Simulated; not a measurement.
# Heat capacity of Li₂S from its phonons

Li₂S (space group Fm3̄m, No. 225); a = 5.567 Å. The phonons behind the curve were computed with LDA from force constants that density-functional perturbation theory gave on 4 × 4 × 4 wavevectors (a plane-wave cutoff of 1007 eV and 8 × 8 × 8 k-points).

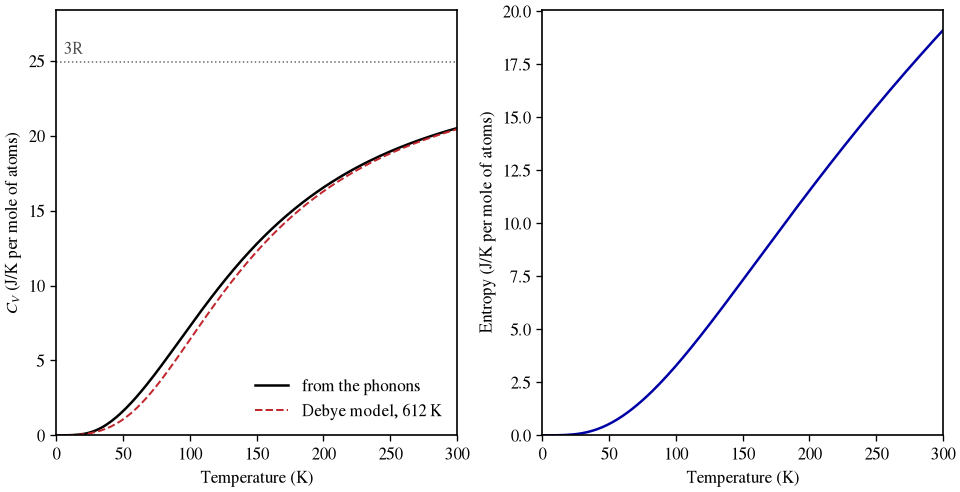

At 300 K the heat capacity is 20.5 J/K per mole of atoms, 82 % of the classical 3R = 24.9. It passes half of the classical value at 147 K. The highest phonon frequency is 520 cm⁻¹, which corresponds to 749 K: far below that temperature the stiffest modes are hardly excited. The dashed line is a Debye model with 612 K, taken from the second moment of the spectrum. It departs most near 84 K, where it is 0.9 J/K lower than the sum over the computed modes. The vibrational entropy at 300 K is 19.1 J/K per mole of atoms. The calculation is harmonic and at constant volume, so a measured heat capacity at constant pressure lies somewhat higher at high temperature.

The run (DFPT phonons, LDA, Li2S, 3 atoms, k-mesh 8×8×8, cutoff 1006.8 eV, q-mesh 4×4×4) took 2.6 min on 4 threads of Arm Neoverse V1, shared host.
